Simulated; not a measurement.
Run report: ZrS3, single-point calculation

The run: single-point calculation of ZrS3 (8 atoms in the cell). Method and program: DFT PBE, scalar-relativistic, plane waves, PAW, no spin polarisation.

The structure derives from a Materials Project entry. It belongs to a series of runs on one base structure; here: band edges sought over the zone.

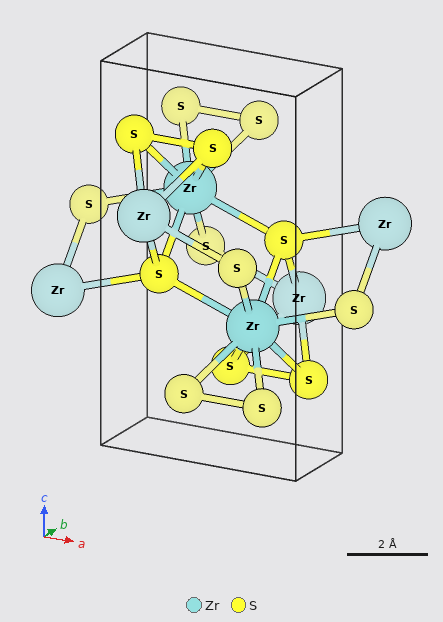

*The input geometry (ball-and-stick view of the cell of the calculation, seen slightly off an axis; neighbours outside the cell are drawn fainter).*

Near neighbours in the crystal (not all of them lie inside the picture): Zr has 8 S at 2.61 to 2.75 Å; S has 1 S at 2.08 Å and 2 Zr at 2.62 to 2.63 Å; S has 4 Zr at 2.61 to 2.75 Å.

**The input**
```yaml
crystal:
  lattice:
    - [5.1942331086, 0.0, 0.0262113805]
    - [0.0, 3.6499881256, 0.0]
    - [-1.1456654122, 0.0, 9.785888022]
  atoms:
    - { symbol: Zr, position: [0.279749817, 0.75, 0.6413475683] }
    - { symbol: Zr, position: [0.720250183, 0.25, 0.3586524317] }
    - { symbol: S, position: [0.8872833988, 0.75, 0.1983618658] }
    - { symbol: S, position: [0.1127166012, 0.25, 0.8016381342] }
    - { symbol: S, position: [0.2395797459, 0.25, 0.4501641779] }
    - { symbol: S, position: [0.7604202541, 0.75, 0.5498358221] }
    - { symbol: S, position: [0.5138412534, 0.25, 0.8021933091] }
    - { symbol: S, position: [0.4861587466, 0.75, 0.1978066909] }
basis:
  ecutwfc: 420
kpoints:
  mp_grid: { grid: [6, 8, 4] }
  band_path: { path: [VBM, CBM], npoints: 2 }
hamiltonian:
  xc: pbe
scf:
  occupations: { method: gaussian, width: 0.02 }
output:
  forces: true
  stress: true
  eigenvalues: true
checkpoint:
  read: start.run
  write: ck
  compress: false
  write_wavefunctions: false
  write_every: 100000
```

Run as:
```bash
dft run input.yaml --threads 2 --pin off --max-ram 5120MiB --backend cpu --events-out ev --progress --plain --runs-dir out
```

**The program's output**
```
Engine: dft, x86_64-unknown-linux-gnu
Pseudopotentials: kind: paw
Pseudopotential: Zr, paw, valence charge 12, recommended cutoff 420 eV (normal), Zr.paw
Pseudopotential: S, paw, valence charge 6, recommended cutoff 420 eV (normal), S.paw
Functional definition: PBE
  parameter kappa = 0.804
  parameter beta = 0.06672455060314922
  exchange = pbe_x(kappa = kappa, mu = beta*pi^2/3)
  correlation = pbe_c(beta = beta)
Crystal: 8 atoms, lattice volume = 185.639 Å³
Basis set: ecut = 420 eV, 3633 PW (Γ), exchange–correlation on 72×50×144 points (8 copies of the dense FFT grid, shifted against one another)
Bands: 38, of which v1, the nominal top of the filled ones, is band 30 counted from 1 (29 counted from 0)
Symmetry: 4 space group operations
Space group: P21/m (ITA 11), of the structure as read, at distance tolerance 5.7e-5 Å
k-points: 70 of 192
Non-local potential: Zr, projectors of the file, l = 0: 3, l = 1: 2, l = 2: 2, l = 3: 2
Non-local potential: S, projectors of the file, l = 0: 2, l = 1: 2, l = 2: 2
PAW form: soft (Blöchl's): semilocal exchange-correlation on the pseudo side does not see the compensation charge
PAW one-centre angular grid: Zr, 590 points (default); XC on 64 Gauss nodes
PAW one-centre angular grid: S, 110 points (default); XC on 64 Gauss nodes
Initial density: read from a saved state, or passed on in memory by an earlier SCF of this step, an earlier step, the calling program or the single point that the run made first
Stability of the state it starts from, as read at its close in the unpolarized treatment: not read negative (Ritz values of 1 − χ₀K, real part plus size of imaginary part, from 0.99 to 1.0, by its mixing steps under the symmetry group of the SCF that read it)
Initial wavefunctions: pseudopotential atomic-orbital guess
Functional: x = pbe(κ = 0.804, μ = 0.2195149727645171), c = pbe(β = 0.06672455060314922)
iter 1 solved again at ethr=1.63e-7 eV; its pass at ethr=3.10e-3 eV (dr2=9.80e-5 eV) is discarded
SCF iter   1: F=—  HF=-13789.911509 eV  |F-HF|=—  |Δ(HF+E_count)|=         —  Δρ=8.22e-7  dr2=2.66e-9  ethr=1.63e-7  ⟨swp⟩=3.0  Hψ=19800  notcnv=0
eigensolver tolerance schedule: the retry pair's looser diagonalisation over-reported the residual by 36820.91 of it (diagonalisation noise at an unbounded share of the residual, at the tolerance the schedule requests for it); recorded, not acted on — ethr = c·dr2/N_el stays at c = 1.0e-1
preconditioner: auto → Resta (q_TF=auto, 2.260 Å⁻¹)  ε∞=5.7  [insulator: Δε(μ)=1.144 eV  Ē_g=8.366 eV  σ=0.020 eV  W_gap=1.00  n_scr=40 (ndim 8)  ℏωp=18.1 eV  f_vac=0.106  D(μ)=0.00/eV (n_scr^D=0)  ε∞_Penn≈5.7]
SCF iter   2: F=-13789.911509 eV  HF=-13789.911509 eV  |F-HF|=1.14e-9  |Δ(HF+E_count)|=   1.45e-7  Δρ=5.20e-7  dr2=1.33e-9  ethr=4.43e-12  ⟨swp⟩=7.3  Hψ=11777  notcnv=0
SCF 1 converged in 2 iterations: F = -13789.911509 eV  dr2 = 1.33e-9
  greatest PAW one-centre occupation: 0.995 electrons in one spin orbital (limit 2), on the Zr atom at site 1 (counted from 0), in its partial waves of l = 0
NSCF: frozen V_eff on 80 k-points
NSCF: frozen V_eff on 80 k-points
NSCF: frozen V_eff on 80 k-points
NSCF: frozen V_eff on 80 k-points
NSCF: frozen V_eff on 43 k-points
NSCF: frozen V_eff on 14 k-points
NSCF: frozen V_eff on 27 k-points
NSCF: frozen V_eff on 12 k-points
NSCF: frozen V_eff on 20 k-points
NSCF: frozen V_eff on 20 k-points
NSCF: frozen V_eff on 5 k-points
NSCF: frozen V_eff on 13 k-points
NSCF: frozen V_eff on 13 k-points
NSCF: frozen V_eff on 3 k-points
SCF converged after 2 iterations
Free energy (F): -13789.911509 eV
Harris-Foulkes:  -13789.911509 eV  (|F-HF|=1.14e-9)
Internal energy: -13789.911509 eV  (E = F + TS)
E sigma→0 (E₀):  -13789.911509 eV
Fermi energy:    6.602282 eV
--- Per-component energies (eV) ---
  E_band       = -378.544846
  E_kinetic    = 1306.621811
  E_local      = -3908.102008  (includes V_loc(G=0)·N_el)
  E_nonlocal   = 327.700657
  E_hartree    = 1496.186708
  E_xc         = -907.698333
  E_vxc        = -908.594451  (∫ρ·V_xc dr)
  E_paw        = -9508.351201  (= ΣΔE_a)
  E_vpaw       = -188.542677  (= ΣTr[D̂ρ^β])
  E_aug_tail   = 0.000057  (compensation charges beyond the density's cutoff)
  E_ewald      = -2596.269201
  E_smearing   = -0.000000  (= −TS)
  E_closure    = 0.000000  (closes the sum)
  Σ components = -13789.911509   (vs F -13789.911509, Δ=0.00e0)
--- Forces (eV/Å), atoms counted from 1 ---
  atom   1  Zr     0.00083425     0.00000000    -0.00086473
  atom   2  Zr    -0.00083425     0.00000000     0.00086473
  atom   3  S      0.00155692     0.00000000     0.00145435
  atom   4  S     -0.00155692     0.00000000    -0.00145435
  atom   5  S     -0.00143704     0.00000000    -0.00115078
  atom   6  S      0.00143704     0.00000000     0.00115078
  atom   7  S      0.00069704     0.00000000     0.00010912
  atom   8  S     -0.00069704     0.00000000    -0.00010912
  max |Σ_I F_I| component: 2.17e-19 eV/Å
--- Stress (GPa, compression-positive) ---
        0.003215       0.000000       0.010275
        0.000000       0.010754       0.000000
        0.010275       0.000000       0.017396
  P = ⅓ Tr σ = 0.0105 GPa (0.105 kbar)
--- Band table (eV; the first three rows and the last of 70) ---
  k-point 0: bands = ["-42.5899", "-42.5870", "-20.7459", "-20.7062", "-20.5965", "-20.5864", "-20.5304", "-20.5032", "-8.7032", "-8.5793", "-6.2142", "-5.1530", "-3.9361", "-3.9264", "0.5853", "0.8212", "1.4424", "1.9042", "2.0839", "2.6933", "2.7515", "3.8365", "4.2093", "5.0418", "5.5484", "5.6058", "5.6627", "5.7244", "5.9243", "6.0262", "7.2775", "7.6462", "9.3928", "9.5022", "9.7628", "10.0140", "10.1593", "10.2131"]
  k-point 1: bands = ["-42.5899", "-42.5870", "-20.7459", "-20.7062", "-20.5965", "-20.5864", "-20.5304", "-20.5032", "-8.6889", "-8.5951", "-6.2117", "-5.1530", "-3.9378", "-3.9246", "0.6091", "0.8258", "1.2858", "1.9044", "2.2522", "2.7010", "2.7423", "3.8729", "4.2149", "4.9377", "5.5024", "5.6081", "5.7188", "5.7218", "5.9174", "6.0164", "7.2169", "7.7201", "9.3868", "9.5068", "9.7327", "10.0138", "10.1541", "10.2036"]
  k-point 2: bands = ["-42.5899", "-42.5870", "-20.7459", "-20.7062", "-20.5965", "-20.5864", "-20.5304", "-20.5032", "-8.6666", "-8.6189", "-6.2092", "-5.1530", "-3.9392", "-3.9233", "0.6403", "0.8295", "1.1599", "1.9046", "2.3836", "2.7180", "2.7237", "3.9237", "4.2204", "4.8171", "5.4785", "5.6106", "5.7189", "5.7546", "5.9105", "6.0062", "7.1740", "7.7763", "9.3806", "9.5115", "9.7092", "10.0105", "10.1488", "10.1818"]
  k-point 69: bands = ["-42.5776", "-42.5776", "-20.8064", "-20.8064", "-20.6775", "-20.6775", "-20.5010", "-20.5010", "-8.1990", "-8.1990", "-5.3324", "-5.3324", "-4.4546", "-4.4546", "1.2271", "1.2271", "2.4447", "2.4447", "2.8951", "2.8951", "2.9881", "2.9881", "3.2432", "3.2432", "4.2514", "4.2514", "4.6053", "4.6053", "5.1140", "5.1140", "7.9377", "7.9377", "9.3127", "9.3127", "9.5408", "9.5408", "10.1701", "10.1701"]
```

**Results in brief**

- outcome: converged
- space group (tolerance 0.01 Å): P2₁/m (11)
- electrons treated: 60
- free energy: −13789.9115 eV
- Fermi energy: 6.602 eV
- gap on the k-point mesh: 1.14 eV
- gap on the band path: 1.14 eV
- pressure: 0.01 GPa
- largest force (length of the vector): 0.002 eV/Å
- hardware: 2 threads of Intel Xeon @ 2.50GHz (Skylake/Cascade Lake), 189 GiB of memory available, shared host
- wall time: 87 s (CPU time 2.8 min)
- peak memory: 0.68 GiB
